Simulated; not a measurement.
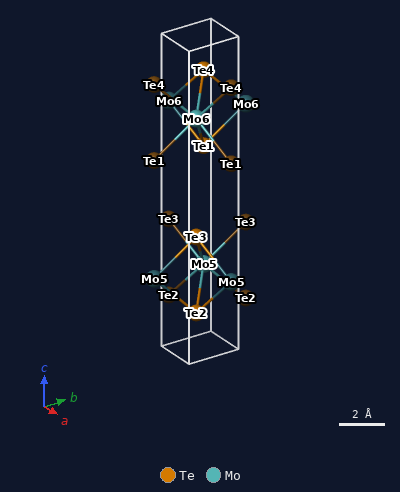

The input geometry (ball-and-stick view of the cell of the calculation, seen slightly off an axis; neighbours outside the cell are drawn fainter; atoms are numbered from 1 in the order of the input). An atom can appear more than once, as a periodic image. Near neighbours in the periodic cell (some may lie outside the picture): Te has 3 Mo at 2.71 Å; Mo has 6 Te at 2.71 Å.

Run report: MoTe2, geometry relaxation (part 1 of 2)

MoTe2 (P6₃/mmc, 6 atoms in the cell), computed with DFT r2SCAN, scalar-relativistic, plane waves, PAW, no spin polarisation.

The structure derives from a Materials Project entry. It belongs to a series of runs on one base structure; here: relaxed at 2 GPa. Figures and captions count atoms from 1; the log counts them from 0 in places.

The program's output
```
Engine: dft, x86_64-unknown-linux-gnu
Pseudopotentials: kind: paw
Pseudopotential: Te, paw, valence charge 16, recommended cutoff 500 eV (meta_gga), Te.paw
Pseudopotential: Mo, paw, valence charge 14, recommended cutoff 500 eV (meta_gga), Mo.paw
Functional definition: r2SCAN
  parameter k0 = 0.174
  parameter k1 = 0.065
  parameter a1 = 4.9479
  exchange = r2scan_x(k0 = k0, k1 = k1, a1 = a1)
  correlation = r2scan_c
Crystal: 6 atoms, lattice volume = 158.921 Å³
Basis set: ecut = 500 eV, 4049 PW (Γ), exchange–correlation on 108×108×432 points (64 copies of the dense FFT grid, shifted against one another)
Bands: 56, of which v1, the nominal top of the filled ones, is band 46 counted from 1 (45 counted from 0)
Symmetry: 24 space group operations
Space group: P63/mmc (ITA 194), of the structure as read, at distance tolerance 5.4e-5 Å
k-points: 38 of 288
Non-local potential: Te, projectors of the file, l = 0: 2, l = 1: 2, l = 2: 2, l = 3: 2
Non-local potential: Mo, projectors of the file, l = 0: 3, l = 1: 2, l = 2: 2, l = 3: 1
PAW form: soft (Blöchl's): semilocal exchange-correlation on the pseudo side does not see the compensation charge
PAW frozen core: Te, regenerated for the run's functional (the file was generated under x = pbe(κ = 0.804, μ = 0.2195149727645171), c = pbe(β = 0.06672455060314922))
PAW frozen core: Mo, regenerated for the run's functional (the file was generated under x = pbe(κ = 0.804, μ = 0.2195149727645171), c = pbe(β = 0.06672455060314922))
PAW one-centre angular grid: Te, 590 points (default); XC on 160 Gauss nodes
PAW one-centre angular grid: Mo, 590 points (default); XC on 160 Gauss nodes
Initial density: superposition of atomic densities (neutral atoms: chi_scale 0, normalization atom), corrected by the library's trained network
Initial wavefunctions: pseudopotential atomic-orbital guess
Functional: x = r2scan, c = r2scan; τ floored in thin density (d = 2e-4 eV/Å³)
SCF iter   1: F=—  HF=-37916.218676 eV  |F-HF|=—  |Δ(HF+E_count)|=         —  Δρ=7.60e-3  dr2=1.45e-1  dr2_τ=3.75e-2  ethr=1.77e-3  ⟨swp⟩=7.6  Hψ=8361  notcnv=0  defer=1
preconditioner: auto → Resta (q_TF=auto, 2.491 Å⁻¹)  ε∞=6.0  [insulator: Δε(μ)=1.058 eV  Ē_g=7.886 eV  σ=0.020 eV  W_gap=1.00  n_scr=52 (ndim 8)  ℏωp=17.7 eV  f_vac=0.064  D(μ)=0.00/eV (n_scr^D=0)  ε∞_Penn≈6.0]
SCF iter   2: F=—  HF=-37916.280800 eV  |F-HF|=—  |Δ(HF+E_count)|=   6.21e-2  Δρ=4.12e-3  dr2=3.03e-2  dr2_τ=8.22e-3  ethr=1.57e-4  ⟨swp⟩=3.0  Hψ=3633  notcnv=0  defer=112
SCF iter   3: F=—  HF=-37916.282498 eV  |F-HF|=—  |Δ(HF+E_count)|=   1.70e-3  Δρ=2.50e-3  dr2=3.62e-3  dr2_τ=2.57e-4  ethr=3.29e-5  ⟨swp⟩=2.2  Hψ=2514  notcnv=0  defer=112
SCF iter   4: F=—  HF=-37916.287416 eV  |F-HF|=—  |Δ(HF+E_count)|=   4.92e-3  Δρ=2.73e-4  dr2=7.34e-5  dr2_τ=6.24e-6  ethr=3.93e-6  ⟨swp⟩=2.0  Hψ=3196  notcnv=0  defer=112
SCF iter   5: F=—  HF=-37916.287594 eV  |F-HF|=—  |Δ(HF+E_count)|=   1.78e-4  Δρ=6.26e-5  dr2=5.74e-6  dr2_τ=2.04e-7  ethr=7.97e-8  ⟨swp⟩=3.0  Hψ=4196  notcnv=0  defer=112
SCF iter   6: F=—  HF=-37916.287601 eV  |F-HF|=—  |Δ(HF+E_count)|=   6.85e-6  Δρ=1.58e-5  dr2=5.34e-7  dr2_τ=1.09e-8  ethr=6.24e-9  ⟨swp⟩=2.0  Hψ=2700  notcnv=0  defer=112
SCF iter   7: F=-37916.287602 eV  HF=-37916.287602 eV  |F-HF|=2.11e-8  |Δ(HF+E_count)|=   6.46e-7  Δρ=3.72e-6  dr2=1.83e-8  dr2_τ=9.10e-10  ethr=1.09e-10  ⟨swp⟩=11.6  Hψ=9240  notcnv=0
SCF 1 converged in 7 iterations: F = -37916.287602 eV  dr2 = 1.83e-8
  greatest PAW one-centre occupation: 0.997 electrons in one spin orbital (limit 2), on the Te atom at site 3 (counted from 0), in its partial waves of l = 2
relax step   1: F+E_penalty+E_count = -37916.28760187 eV  Δ(F+E_penalty+E_count) = +0.000e0 eV  max|allowed force component| = 2.779e-1 eV/Å  Δτ_max = 0.0000 Å  P = +1.860 GPa  Ω = 158.921 Å³  (7 SCF iters, dr2 threshold 1.00e-7 eV, accepted)
Crystal: 6 atoms, lattice volume = 144.198 Å³
Basis set: ecut = 500 eV, 3711 PW (Γ), exchange–correlation on 108×108×432 points (64 copies of the dense FFT grid, shifted against one another)
Initial density: handed on by an earlier stage of this run
Initial wavefunctions: those handed on with the density
iter 1 solved again at ethr=1.44e-4 eV; its pass at ethr=3.10e-3 eV (dr2=1.33e-1 eV) is discarded
SCF iter   1: F=—  HF=-37915.455646 eV  |F-HF|=—  |Δ(HF+E_count)|=         —  Δρ=9.99e-3  dr2=1.34e-1  dr2_τ=1.33e0  ethr=1.44e-4  ⟨swp⟩=2.0  Hψ=11163  notcnv=0
preconditioner: auto → Resta (q_TF=auto, 2.531 Å⁻¹)  ε∞=6.5  [insulator: Δε(μ)=0.657 eV  Ē_g=7.914 eV  σ=0.020 eV  W_gap=1.00  n_scr=52 (ndim 8)  ℏωp=18.6 eV  f_vac=0.005  D(μ)=0.00/eV (n_scr^D=0)  ε∞_Penn≈6.5]
SCF iter   2: F=—  HF=-37915.952759 eV  |F-HF|=—  |Δ(HF+E_count)|=   4.97e-1  Δρ=6.35e-3  dr2=4.74e-2  dr2_τ=1.68e-3  ethr=1.44e-4  ⟨swp⟩=4.1  Hψ=4811  notcnv=0
SCF iter   3: F=—  HF=-37915.962759 eV  |F-HF|=—  |Δ(HF+E_count)|=   1.00e-2  Δρ=1.79e-3  dr2=8.82e-3  dr2_τ=5.65e-4  ethr=5.15e-5  ⟨swp⟩=3.6  Hψ=4301  notcnv=0  defer=2
SCF iter   4: F=—  HF=-37915.963276 eV  |F-HF|=—  |Δ(HF+E_count)|=   5.17e-4  Δρ=1.41e-3  dr2=7.21e-3  dr2_τ=6.05e-4  ethr=9.59e-6  ⟨swp⟩=3.0  Hψ=3250  notcnv=0  defer=6
SCF iter   5: F=—  HF=-37915.962775 eV  |F-HF|=—  |Δ(HF+E_count)|=   5.01e-4  Δρ=5.00e-4  dr2=7.04e-4  dr2_τ=2.33e-5  ethr=7.84e-6  ⟨swp⟩=2.0  Hψ=2684  notcnv=0  defer=17
SCF iter   6: F=—  HF=-37915.962820 eV  |F-HF|=—  |Δ(HF+E_count)|=   4.46e-5  Δρ=1.96e-4  dr2=1.02e-4  dr2_τ=9.58e-7  ethr=7.66e-7  ⟨swp⟩=1.9  Hψ=2319  notcnv=0  defer=17
SCF iter   7: F=—  HF=-37915.962904 eV  |F-HF|=—  |Δ(HF+E_count)|=   8.36e-5  Δρ=4.41e-5  dr2=5.95e-6  dr2_τ=1.03e-7  ethr=1.11e-7  ⟨swp⟩=2.0  Hψ=2739  notcnv=0  defer=17
SCF iter   8: F=-37915.962904 eV  HF=-37915.962904 eV  |F-HF|=5.44e-8  |Δ(HF+E_count)|=   7.03e-7  Δρ=7.43e-6  dr2=1.43e-7  dr2_τ=3.55e-9  ethr=6.52e-10  ⟨swp⟩=5.4  Hψ=8816  notcnv=0
SCF 2 converged in 8 iterations: F = -37915.962904 eV  dr2 = 1.43e-7
  greatest PAW one-centre occupation: 0.997 electrons in one spin orbital (limit 2), on the Te atom at site 2 (counted from 0), in its partial waves of l = 2
relax step   2: F+E_penalty+E_count = -37915.96290415 eV  Δ(F+E_penalty+E_count) = +3.247e-1 eV  max|allowed force component| = 8.996e-1 eV/Å  Δτ_max = 0.1935 Å  P = +1.553 GPa  Ω = 144.198 Å³  energy of the carried Pulay correction = +2.999e-3 eV  (8 SCF iters, dr2 threshold 6.00e-7 eV, rejected (line search))
Crystal: 6 atoms, lattice volume = 154.032 Å³
Basis set: ecut = 500 eV, 3893 PW (Γ), exchange–correlation on 108×108×432 points (64 copies of the dense FFT grid, shifted against one another)
iter 1 solved again at ethr=1.16e-4 eV; its pass at ethr=3.10e-3 eV (dr2=1.07e-1 eV) is discarded
SCF iter   1: F=—  HF=-37915.313725 eV  |F-HF|=—  |Δ(HF+E_count)|=         —  Δρ=7.61e-3  dr2=1.07e-1  dr2_τ=6.44e-1  ethr=1.16e-4  ⟨swp⟩=2.4  Hψ=10552  notcnv=0
preconditioner: auto → Resta (q_TF=auto, 2.504 Å⁻¹)  ε∞=6.4  [insulator: Δε(μ)=0.950 eV  Ē_g=7.754 eV  σ=0.020 eV  W_gap=1.00  n_scr=52 (ndim 8)  ℏωp=18.0 eV  f_vac=0.041  D(μ)=0.00/eV (n_scr^D=0)  ε∞_Penn≈6.4]
SCF iter   2: F=—  HF=-37916.274925 eV  |F-HF|=—  |Δ(HF+E_count)|=   9.61e-1  Δρ=4.52e-3  dr2=5.53e-2  dr2_τ=6.87e-3  ethr=1.16e-4  ⟨swp⟩=3.2  Hψ=4647  notcnv=0
SCF iter   3: F=—  HF=-37916.272876 eV  |F-HF|=—  |Δ(HF+E_count)|=   2.05e-3  Δρ=2.91e-3  dr2=1.23e-2  dr2_τ=3.67e-4  ethr=6.02e-5  ⟨swp⟩=3.0  Hψ=2792  notcnv=0  defer=7
SCF iter   4: F=—  HF=-37916.273971 eV  |F-HF|=—  |Δ(HF+E_count)|=   1.09e-3  Δρ=9.03e-4  dr2=1.66e-3  dr2_τ=5.69e-5  ethr=1.34e-5  ⟨swp⟩=3.5  Hψ=4008  notcnv=0  defer=14
SCF iter   5: F=—  HF=-37916.274155 eV  |F-HF|=—  |Δ(HF+E_count)|=   1.85e-4  Δρ=4.35e-4  dr2=4.88e-4  dr2_τ=1.14e-5  ethr=1.81e-6  ⟨swp⟩=2.2  Hψ=2800  notcnv=0  defer=14
SCF iter   6: F=—  HF=-37916.274191 eV  |F-HF|=—  |Δ(HF+E_count)|=   3.60e-5  Δρ=9.81e-5  dr2=2.02e-5  dr2_τ=2.30e-7  ethr=5.30e-7  ⟨swp⟩=2.3  Hψ=2895  notcnv=0  defer=14
SCF iter   7: F=—  HF=-37916.274199 eV  |F-HF|=—  |Δ(HF+E_count)|=   7.61e-6  Δρ=2.21e-5  dr2=1.42e-6  dr2_τ=4.72e-8  ethr=2.20e-8  ⟨swp⟩=2.1  Hψ=3587  notcnv=0  defer=14
SCF iter   8: F=—  HF=-37916.274287 eV  |F-HF|=—  |Δ(HF+E_count)|=   8.84e-5  Δρ=7.96e-6  dr2=2.78e-7  dr2_τ=9.63e-9  ethr=1.54e-9  ⟨swp⟩=2.0  Hψ=2729  notcnv=0  defer=14
SCF iter   9: F=—  HF=-37916.274287 eV  |F-HF|=—  |Δ(HF+E_count)|=   2.36e-9  Δρ=1.80e-6  dr2=5.82e-9  dr2_τ=1.69e-10  ethr=3.02e-10  ⟨swp⟩=3.0  Hψ=3796  notcnv=0  defer=14
SCF iter  10: F=—  HF=-37916.274287 eV  |F-HF|=—  |Δ(HF+E_count)|=  6.55e-10  Δρ=4.10e-7  dr2=4.43e-10  dr2_τ=3.46e-11  ethr=6.33e-12  ⟨swp⟩=2.0  Hψ=3786  notcnv=0  defer=14
SCF iter  11: F=-37916.274287 eV  HF=-37916.274287 eV  |F-HF|=2.18e-11  |Δ(HF+E_count)|=  4.37e-11  Δρ=8.80e-8  dr2=1.86e-11  dr2_τ=4.38e-13  ethr=1.00e-12  ⟨swp⟩=6.4  Hψ=7318  notcnv=0
SCF 3 converged in 11 iterations: F = -37916.274287 eV  dr2 = 1.86e-11
relax step   3: F+E_penalty+E_count = -37916.27428737 eV  Δ(F+E_penalty+E_count) = +1.331e-2 eV  max|allowed force component| = 5.004e-3 eV/Å  Δτ_max = 0.0642 Å  P = +1.580 GPa  Ω = 154.032 Å³  energy of the carried Pulay correction = +9.644e-4 eV  (11 SCF iters, accepted)
Crystal: 6 atoms, lattice volume = 150.568 Å³
Basis set: ecut = 500 eV, 3807 PW (Γ), exchange–correlation on 108×108×432 points (64 copies of the dense FFT grid, shifted against one another)
iter 1 solved again at ethr=7.66e-6 eV; its pass at ethr=3.10e-3 eV (dr2=7.05e-3 eV) is discarded
SCF iter   1: F=—  HF=-37916.190102 eV  |F-HF|=—  |Δ(HF+E_count)|=         —  Δρ=2.13e-3  dr2=6.92e-3  dr2_τ=7.95e-2  ethr=7.66e-6  ⟨swp⟩=3.1  Hψ=11501  notcnv=0
preconditioner: auto → Resta (q_TF=auto, 2.513 Å⁻¹)  ε∞=6.3  [insulator: Δε(μ)=0.879 eV  Ē_g=7.889 eV  σ=0.020 eV  W_gap=1.00  n_scr=52 (ndim 8)  ℏωp=18.2 eV  f_vac=0.017  D(μ)=0.00/eV (n_scr^D=0)  ε∞_Penn≈6.3]
SCF iter   2: F=—  HF=-37916.239244 eV  |F-HF|=—  |Δ(HF+E_count)|=   4.91e-2  Δρ=1.47e-3  dr2=2.44e-3  dr2_τ=7.35e-5  ethr=7.52e-6  ⟨swp⟩=3.0  Hψ=4405  notcnv=0
SCF iter   3: F=—  HF=-37916.239970 eV  |F-HF|=—  |Δ(HF+E_count)|=   7.27e-4  Δρ=5.17e-4  dr2=1.25e-3  dr2_τ=6.54e-5  ethr=2.65e-6  ⟨swp⟩=2.5  Hψ=3721  notcnv=0
SCF iter   4: F=—  HF=-37916.239927 eV  |F-HF|=—  |Δ(HF+E_count)|=   4.33e-5  Δρ=3.24e-4  dr2=3.42e-4  dr2_τ=4.39e-5  ethr=1.36e-6  ⟨swp⟩=2.0  Hψ=2477  notcnv=0
SCF iter   5: F=—  HF=-37916.239991 eV  |F-HF|=—  |Δ(HF+E_count)|=   6.38e-5  Δρ=1.07e-4  dr2=2.94e-5  dr2_τ=2.61e-7  ethr=3.72e-7  ⟨swp⟩=1.5  Hψ=2162  notcnv=0
SCF iter   6: F=—  HF=-37916.239994 eV  |F-HF|=—  |Δ(HF+E_count)|=   3.70e-6  Δρ=3.84e-5  dr2=4.64e-6  dr2_τ=9.05e-8  ethr=3.20e-8  ⟨swp⟩=2.0  Hψ=2605  notcnv=0
SCF iter   7: F=—  HF=-37916.239995 eV  |F-HF|=—  |Δ(HF+E_count)|=   4.20e-7  Δρ=1.25e-5  dr2=7.03e-7  dr2_τ=4.79e-9  ethr=5.05e-9  ⟨swp⟩=2.0  Hψ=2774  notcnv=0
SCF iter   8: F=-37916.239995 eV  HF=-37916.239995 eV  |F-HF|=2.41e-8  |Δ(HF+E_count)|=   5.77e-9  Δρ=3.46e-6  dr2=4.25e-8  dr2_τ=4.55e-10  ethr=6.52e-10  ⟨swp⟩=5.5  Hψ=7363  notcnv=0
SCF 4 converged in 8 iterations: F = -37916.239995 eV  dr2 = 4.25e-8
relax step   4: F+E_penalty+E_count = -37916.23999475 eV  Δ(F+E_penalty+E_count) = +3.429e-2 eV  max|allowed force component| = 3.982e-2 eV/Å  Δτ_max = 0.0402 Å  P = +2.051 GPa  Ω = 150.568 Å³  energy of the carried Pulay correction = +1.666e-3 eV  (8 SCF iters, dr2 threshold 6.00e-7 eV, accepted)
Crystal: 6 atoms, lattice volume = 151.376 Å³
Basis set: ecut = 500 eV, 3867 PW (Γ), exchange–correlation on 108×108×432 points (64 copies of the dense FFT grid, shifted against one another)
iter 1 solved again at ethr=4.02e-7 eV; its pass at ethr=3.10e-3 eV (dr2=3.69e-4 eV) is discarded
SCF iter   1: F=—  HF=-37916.246607 eV  |F-HF|=—  |Δ(HF+E_count)|=         —  Δρ=4.85e-4  dr2=3.77e-4  dr2_τ=4.03e-3  ethr=4.02e-7  ⟨swp⟩=3.0  Hψ=10767  notcnv=0
preconditioner: auto → Resta (q_TF=auto, 2.511 Å⁻¹)  ε∞=6.3  [insulator: Δε(μ)=0.882 eV  Ē_g=7.864 eV  σ=0.020 eV  W_gap=1.00  n_scr=52 (ndim 8)  ℏωp=18.1 eV  f_vac=0.024  D(μ)=0.00/eV (n_scr^D=0)  ε∞_Penn≈6.3]
SCF iter   2: F=—  HF=-37916.250451 eV  |F-HF|=—  |Δ(HF+E_count)|=   3.84e-3  Δρ=3.32e-4  dr2=1.24e-4  dr2_τ=4.70e-6  ethr=4.02e-7  ⟨swp⟩=2.0  Hψ=4254  notcnv=0
SCF iter   3: F=—  HF=-37916.250483 eV  |F-HF|=—  |Δ(HF+E_count)|=   3.20e-5  Δρ=8.72e-5  dr2=3.24e-5  dr2_τ=2.19e-6  ethr=1.35e-7  ⟨swp⟩=3.0  Hψ=3916  notcnv=0
SCF iter   4: F=—  HF=-37916.250582 eV  |F-HF|=—  |Δ(HF+E_count)|=   9.81e-5  Δρ=7.16e-5  dr2=1.73e-5  dr2_τ=1.95e-6  ethr=3.52e-8  ⟨swp⟩=2.0  Hψ=2549  notcnv=0
SCF iter   5: F=—  HF=-37916.250580 eV  |F-HF|=—  |Δ(HF+E_count)|=   1.32e-6  Δρ=2.40e-5  dr2=1.45e-6  dr2_τ=1.53e-8  ethr=1.88e-8  ⟨swp⟩=1.5  Hψ=2161  notcnv=0
SCF iter   6: F=—  HF=-37916.250580 eV  |F-HF|=—  |Δ(HF+E_count)|=   1.69e-7  Δρ=9.15e-6  dr2=2.39e-7  dr2_τ=3.46e-9  ethr=1.58e-9  ⟨swp⟩=2.1  Hψ=2600  notcnv=0
SCF iter   7: F=-37916.250580 eV  HF=-37916.250580 eV  |F-HF|=2.42e-8  |Δ(HF+E_count)|=   1.82e-8  Δρ=3.13e-6  dr2=4.30e-8  dr2_τ=2.63e-10  ethr=1.08e-10  ⟨swp⟩=5.8  Hψ=7336  notcnv=0
SCF 5 converged in 7 iterations: F = -37916.250580 eV  dr2 = 4.30e-8
relax step   5: F+E_penalty+E_count = -37916.25058037 eV  Δ(F+E_penalty+E_count) = -1.059e-2 eV  max|allowed force component| = 9.102e-3 eV/Å  Δτ_max = 0.0096 Å  P = +1.966 GPa  Ω = 151.376 Å³  energy of the carried Pulay correction = +1.501e-3 eV  (7 SCF iters, dr2 threshold 9.91e-8 eV, accepted)
Crystal: 6 atoms, lattice volume = 151.319 Å³
iter 1 solved again at ethr=4.73e-9 eV; its pass at ethr=3.10e-3 eV (dr2=4.35e-6 eV) is discarded
SCF iter   1: F=—  HF=-37916.249867 eV  |F-HF|=—  |Δ(HF+E_count)|=         —  Δρ=5.78e-5  dr2=5.55e-6  dr2_τ=4.28e-5  ethr=4.73e-9  ⟨swp⟩=3.1  Hψ=10380  notcnv=0
preconditioner: auto → Resta (q_TF=auto, 2.511 Å⁻¹)  ε∞=6.3  [insulator: Δε(μ)=0.883 eV  Ē_g=7.870 eV  σ=0.020 eV  W_gap=1.00  n_scr=52 (ndim 8)  ℏωp=18.1 eV  f_vac=0.023  D(μ)=0.00/eV (n_scr^D=0)  ε∞_Penn≈6.3]
SCF iter   2: F=—  HF=-37916.249911 eV  |F-HF|=—  |Δ(HF+E_count)|=   4.39e-5  Δρ=3.60e-5  dr2=2.28e-6  dr2_τ=7.12e-8  ethr=4.73e-9  ⟨swp⟩=2.2  Hψ=3889  notcnv=0
SCF iter   3: F=—  HF=-37916.249912 eV  |F-HF|=—  |Δ(HF+E_count)|=   3.58e-7  Δρ=2.12e-5  dr2=1.10e-6  dr2_τ=1.11e-7  ethr=2.48e-9  ⟨swp⟩=2.0  Hψ=2513  notcnv=0
SCF iter   4: F=—  HF=-37916.249912 eV  |F-HF|=—  |Δ(HF+E_count)|=   9.98e-9  Δρ=7.68e-6  dr2=1.85e-7  dr2_τ=3.04e-8  ethr=1.19e-9  ⟨swp⟩=2.0  Hψ=2496  notcnv=0
SCF iter   5: F=-37916.249912 eV  HF=-37916.249912 eV  |F-HF|=1.66e-9  |Δ(HF+E_count)|=   5.76e-9  Δρ=2.56e-6  dr2=1.51e-8  dr2_τ=2.43e-10  ethr=2.71e-11  ⟨swp⟩=4.3  Hψ=7986  notcnv=0
SCF 6 converged in 5 iterations: F = -37916.249912 eV  dr2 = 1.51e-8
relax step   6: F+E_penalty+E_count = -37916.24991171 eV  Δ(F+E_penalty+E_count) = +6.687e-4 eV  max|allowed force component| = 3.404e-4 eV/Å  Δτ_max = 0.0004 Å  P = +1.999 GPa  Ω = 151.319 Å³  energy of the carried Pulay correction = +1.513e-3 eV  (5 SCF iters, dr2 threshold 2.50e-8 eV, accepted)
Initial wavefunctions: pseudopotential atomic-orbital guess (no wavefunctions were taken with the density)
iter 1 solved again at ethr=1.04e-7 eV; its pass at ethr=3.10e-3 eV (dr2=9.60e-5 eV) is discarded
SCF iter   1: F=—  HF=-37916.248520 eV  |F-HF|=—  |Δ(HF+E_count)|=         —  Δρ=7.78e-5  dr2=1.01e-6  dr2_τ=1.14e-5  ethr=1.04e-7  ⟨swp⟩=4.1  Hψ=14550  notcnv=0
preconditioner: auto → Resta (q_TF=auto, 2.511 Å⁻¹)  ε∞=6.3  [insulator: Δε(μ)=0.881 eV  Ē_g=7.870 eV  σ=0.020 eV  W_gap=1.00  n_scr=52 (ndim 8)  ℏωp=18.1 eV  f_vac=0.023  D(μ)=0.00/eV (n_scr^D=0)  ε∞_Penn≈6.3]
SCF iter   2: F=—  HF=-37916.248606 eV  |F-HF|=—  |Δ(HF+E_count)|=   8.54e-5  Δρ=4.03e-5  dr2=2.85e-7  dr2_τ=3.03e-7  ethr=1.10e-9  ⟨swp⟩=2.0  Hψ=3868  notcnv=0
SCF iter   3: F=—  HF=-37916.248607 eV  |F-HF|=—  |Δ(HF+E_count)|=   6.62e-7  Δρ=4.66e-6  dr2=4.52e-8  dr2_τ=6.93e-9  ethr=3.10e-10  ⟨swp⟩=2.0  Hψ=3876  notcnv=0
SCF iter   4: F=—  HF=-37916.248607 eV  |F-HF|=—  |Δ(HF+E_count)|=   1.02e-9  Δρ=1.74e-6  dr2=4.30e-9  dr2_τ=7.95e-10  ethr=4.91e-11  ⟨swp⟩=2.0  Hψ=2374  notcnv=0
SCF iter   5: F=—  HF=-37916.248607 eV  |F-HF|=—  |Δ(HF+E_count)|=   1.43e-9  Δρ=4.37e-7  dr2=3.29e-10  dr2_τ=9.53e-12  ethr=4.67e-12  ⟨swp⟩=2.0  Hψ=2621  notcnv=0
SCF iter   6: F=-37916.248607 eV  HF=-37916.248607 eV  |F-HF|=1.46e-11  |Δ(HF+E_count)|=  1.67e-10  Δρ=1.00e-7  dr2=2.63e-11  dr2_τ=8.88e-13  ethr=1.00e-12  ⟨swp⟩=5.5  Hψ=7058  notcnv=0
SCF 7 converged in 6 iterations: F = -37916.248607 eV  dr2 = 2.63e-11
relax step   7: F+E_penalty+E_count = -37916.24860656 eV  Δ(F+E_penalty+E_count) = +1.305e-3 eV  max|allowed force component| = 1.598e-4 eV/Å  Δτ_max = 0.0000 Å  P = +1.994 GPa  Ω = 151.319 Å³  stress off target by 7.58e-3 GPa  SCF on the basis re-selected at this cell (its energy is not comparable with the rows above)  (6 SCF iters)
```

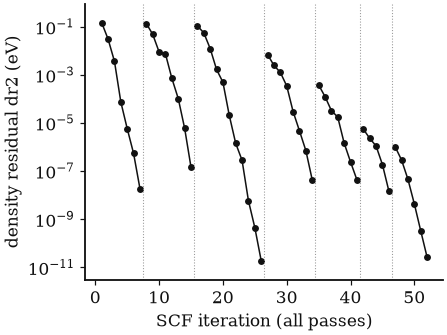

Convergence of the self-consistent field: density residual dr2 against the SCF iteration. The dotted lines part the SCF passes of the relaxation: geometry steps, rejected trials and re-solves on a re-selected basis. The 7 passes take 5 to 11 iterations each, 52 in all.

The run behind this (6 atoms in its input) took 7.9 min of wall time on one thread of Intel Xeon at 2.5 GHz (Skylake/Cascade Lake), with a peak memory of 0.93 GiB. The command was `dft run input.yaml --threads 1 --pin off --max-ram 2560MiB --backend cpu --events-out ev --progress --plain --runs-dir out`. The host was shared, so the time is rough. The program was a development build.
